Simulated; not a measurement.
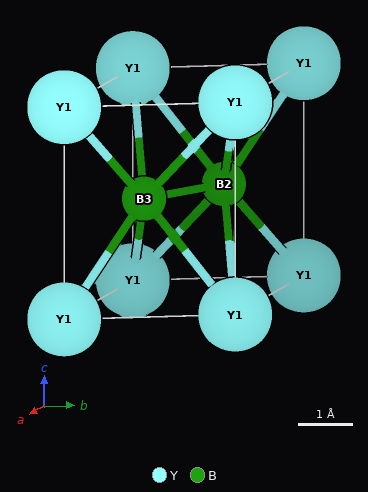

The structure (ball-and-stick view of the cell of the calculation, seen slightly off an axis; atoms are numbered from 1 in the order of the input). Near neighbours in the crystal (not all of them lie inside the picture): Y has 12 B at 2.75 Å; B has 3 B at 1.85 Å and 6 Y at 2.75 Å.

**Single-point calculation, with input and output: YB₂**

The run: single-point calculation of YB₂ (3 atoms in the cell). Method and program: DFT, PBE, plane waves, PAW, Ueff = 40 eV on Y d, no spin polarisation.

The structure derives from an entry of the Crystallography Open Database. Some settings of this run were made unusual or wrong on purpose. Figures and captions count atoms from 1; the log counts them from 0 in places.

## The input
```yaml
crystal:
  lattice:
    - [3.201538028, 0.0, 0.0]
    - [-1.6007690141, 2.7726132635, 0.0]
    - [0.0, 0.0, 4.073174245]
  atoms:
    - { symbol: "Y", position: [0.0, 0.0, 0.0] }
    - { symbol: B, position: [0.3333333333, 0.6666666667, 0.5] }
    - { symbol: B, position: [0.6666666667, 0.3333333333, 0.5] }
basis:
  ecutwfc: 420
kpoints:
  mp_grid: { grid: [15, 15, 12] }
hamiltonian:
  xc: pbe
  hubbard: { sites: [{ species: "Y", l: d, u_eff: 40.0 }] }
scf:
  occupations: { method: gaussian, width: 0.1 }
  max_iter: 60
output:
  forces: true
  eigenvalues: true
  stress: true
```

Hardware: 1 thread of an x86-64 CPU, shared host.

Command:
```bash
dft run input.yaml --threads 1 --pin off --max-ram 1331MiB --backend cpu --events-out ev --progress --plain --runs-dir out
```

## What the program printed
```
Y: projections on atomic orbitals take those of the free atom [Ar 3d10] 4s2 4p6 4d1 5s2, of charge +0.00 (hamiltonian.pseudopotentials.projection_atoms); the dataset's partial waves leave at most 3.7e-6 of an orbital's norm unspanned inside its sphere
B: projections on atomic orbitals take those of the free atom [He] 2s2 2p1, of charge +0.00 (hamiltonian.pseudopotentials.projection_atoms); the dataset's partial waves leave at most 3.0e-9 of an orbital's norm unspanned inside its sphere
Engine: dft, x86_64-unknown-linux-gnu
Pseudopotentials: kind: paw
Pseudopotential: Y, paw, valence charge 11, recommended cutoff 420 eV (normal), Y.paw
Pseudopotential: B, paw, valence charge 3, recommended cutoff 420 eV (normal), B.paw
Functional definition: PBE
  parameter kappa = 0.804
  parameter beta = 0.06672455060314922
  exchange = pbe_x(kappa = kappa, mu = beta*pi^2/3)
  correlation = pbe_c(beta = beta)
Crystal: 3 atoms, lattice volume = 36.156 Å³
Basis set: ecut = 420 eV, 745 PW (Γ), exchange–correlation on 48×48×60 points (8 copies of the dense FFT grid, shifted against one another)
Bands: 13, of which v1, the nominal top of the filled ones, is band 9 counted from 1 (8 counted from 0)
Symmetry: 24 space group operations
Space group: P6/mmm (ITA 191), of the structure as read, at distance tolerance 3.3e-5 Å
k-points: 189 of 2700
Non-local potential: Y, projectors of the file, l = 0: 3, l = 1: 2, l = 2: 2, l = 3: 1
Non-local potential: B, projectors of the file, l = 0: 2, l = 1: 2, l = 2: 1
PAW form: soft (Blöchl's): semilocal exchange-correlation on the pseudo side does not see the compensation charge
PAW one-centre angular grid: Y, 590 points (default); XC on 64 Gauss nodes
PAW one-centre angular grid: B, 110 points (default); XC on 64 Gauss nodes
Initial density: superposition of atomic densities (chi_scale 0.1, normalization cell, long waves kept (reshape's long-wave potential 0.00 eV rms))
Initial wavefunctions: pseudopotential atomic-orbital guess
Functional: x = pbe(κ = 0.804, μ = 0.2195149727645171), c = pbe(β = 0.06672455060314922)
SCF iter   1: F=—  HF=-4148.709682 eV  |F-HF|=—  |Δ(HF+E_count)|=         —  Δρ=1.16e-1  dr2=1.25e1  ethr=3.10e-3  ⟨swp⟩=7.1  Hψ=16627  notcnv=0
preconditioner: auto → none  [insulator: Δε(μ)=0.097 eV  Ē_g=11.873 eV  σ=0.100 eV  W_gap=0.51  n_scr=8 (ndim 8)  ℏωp=18.5 eV  f_vac=0.000  D(μ)=0.32/eV (n_scr^D=0)  ε∞_Penn≈3.4]
SCF iter   2: F=—  HF=-4143.845576 eV  |F-HF|=—  |Δ(HF+E_count)|=    4.86e0  Δρ=3.30e-2  dr2=2.35e-1  ethr=3.10e-3  ⟨swp⟩=4.9  Hψ=9136  notcnv=0  defer=81
SCF iter   3: F=—  HF=-4143.996248 eV  |F-HF|=—  |Δ(HF+E_count)|=   1.51e-1  Δρ=1.45e-2  dr2=4.09e-2  ethr=1.38e-3  ⟨swp⟩=2.7  Hψ=5209  notcnv=0  defer=69
SCF iter   4: F=—  HF=-4144.057071 eV  |F-HF|=—  |Δ(HF+E_count)|=   6.08e-2  Δρ=2.06e-3  dr2=6.40e-4  ethr=2.40e-4  ⟨swp⟩=3.1  Hψ=5795  notcnv=0  defer=70
SCF iter   5: F=—  HF=-4144.057160 eV  |F-HF|=—  |Δ(HF+E_count)|=   8.96e-5  Δρ=8.27e-4  dr2=1.53e-4  ethr=3.76e-6  ⟨swp⟩=3.7  Hψ=5211  notcnv=0  defer=69
SCF iter   6: F=—  HF=-4144.057103 eV  |F-HF|=—  |Δ(HF+E_count)|=   5.75e-5  Δρ=1.87e-4  dr2=7.55e-6  ethr=8.99e-7  ⟨swp⟩=2.1  Hψ=3941  notcnv=0  defer=69
SCF iter   7: F=—  HF=-4144.057102 eV  |F-HF|=—  |Δ(HF+E_count)|=   8.71e-7  Δρ=1.23e-5  dr2=3.99e-8  ethr=5.88e-10  ⟨swp⟩=13.4  Hψ=23840  notcnv=0
SCF iter   8: F=-4144.057102 eV  HF=-4144.057102 eV  |F-HF|=1.17e-10  |Δ(HF+E_count)|=   1.21e-8  Δρ=1.04e-6  dr2=4.21e-10  ethr=2.35e-10  ⟨swp⟩=3.9  Hψ=11086  notcnv=0
SCF 1 converged in 8 iterations: F = -4144.057102 eV  dr2 = 4.21e-10
  greatest PAW one-centre occupation: 0.995 electrons in one spin orbital (limit 2), on the Y atom at site 0 (counted from 0), in its partial waves of l = 0
SCF converged after 8 iterations
Free energy (F): -4144.057102 eV
Harris-Foulkes:  -4144.057102 eV  (|F-HF|=1.17e-10)
Internal energy: -4144.052331 eV  (E = F + TS)
E sigma→0 (E₀):  -4144.054716 eV
Entropy (-TS):   -0.004771 eV (-1.590 meV/atom)
Fermi energy:    17.827397 eV
--- Per-component energies (eV) ---
  E_band       = -30.759017
  E_kinetic    = 419.771663
  E_local      = -482.396443  (includes V_loc(G=0)·N_el)
  E_nonlocal   = 72.252250
  E_hartree    = 147.109349
  E_xc         = -242.132955
  E_vxc        = -281.001410  (∫ρ·V_xc dr)
  E_hubbard    = 5.433261  (on-site DFT+U / exact-exchange correction)
  E_vhub       = 5.256600  (the Hubbard potential's part of the band-sum identity)
  E_paw        = -2982.720357  (= ΣΔE_a)
  E_vpaw       = -58.860418  (= ΣTr[D̂ρ^β])
  E_aug_tail   = -0.000002  (compensation charges beyond the density's cutoff)
  E_ewald      = -1081.369097
  E_smearing   = -0.004771  (= −TS)
  E_closure    = 0.000000  (closes the sum)
  Σ components = -4144.057102   (vs F -4144.057102, Δ=0.00e0)
--- Forces (eV/Å), atoms counted from 1 ---
  atom   1  Y     -0.00000000    -0.00000000     0.00000000
  atom   2  B      0.00000000    -0.00000000     0.00000000
  atom   3  B     -0.00000000     0.00000000     0.00000000
  max |Σ_I F_I| component: 2.78e-17 eV/Å
--- Stress (GPa, compression-positive) ---
       97.990101       0.000000       0.000000
       -0.000000      97.990101       0.000000
        0.000000       0.000000      55.699873
  P = ⅓ Tr σ = 83.8934 GPa (838.934 kbar)
--- Band table (eV; the first three rows and the last of 189) ---
  k-point 0: bands = ["-32.2800", "-11.9459", "-11.9459", "-11.9258", "3.1783", "11.4620", "16.2417", "16.2417", "17.8106", "19.1319", "21.2419", "21.2419", "22.7382"]
  k-point 1: bands = ["-32.2595", "-11.9456", "-11.9456", "-11.9295", "3.2427", "11.2028", "16.2077", "16.2077", "18.1334", "19.1329", "21.3242", "21.3242", "22.7081"]
  k-point 2: bands = ["-32.1982", "-11.9447", "-11.9447", "-11.9425", "3.4387", "10.5421", "16.1186", "16.1186", "18.9711", "19.1355", "21.5591", "21.5591", "22.6286"]
  k-point 188: bands = ["-32.2187", "-12.4401", "-12.4401", "-11.7734", "10.4126", "10.4126", "11.0119", "15.1980", "15.1980", "18.9749", "24.5375", "24.5375", "25.9570"]
Occupation matrices written to [file]
```

## Outcome

| quantity | value |
| --- | --- |
| outcome | converged |
| space group (tolerance 0.01 Å) | P6/mmm (191) |
| electrons treated | 17 |
| free energy | −4144.0571 eV |
| Fermi energy | 17.827 eV |
| gap on the k-point mesh | none (metallic) |
| pressure | 83.89 GPa |
| largest force (length of the vector) | under 0.001 eV/Å |
| wall time | 26 s |
| peak memory | 0.43 GiB |

A setting was made wrong on purpose: an enormous or negative U (`hamiltonian.hubbard`). Such a U drives the occupations to unphysical values. The program still converged, but the numbers can't be taken as results for the intended system.
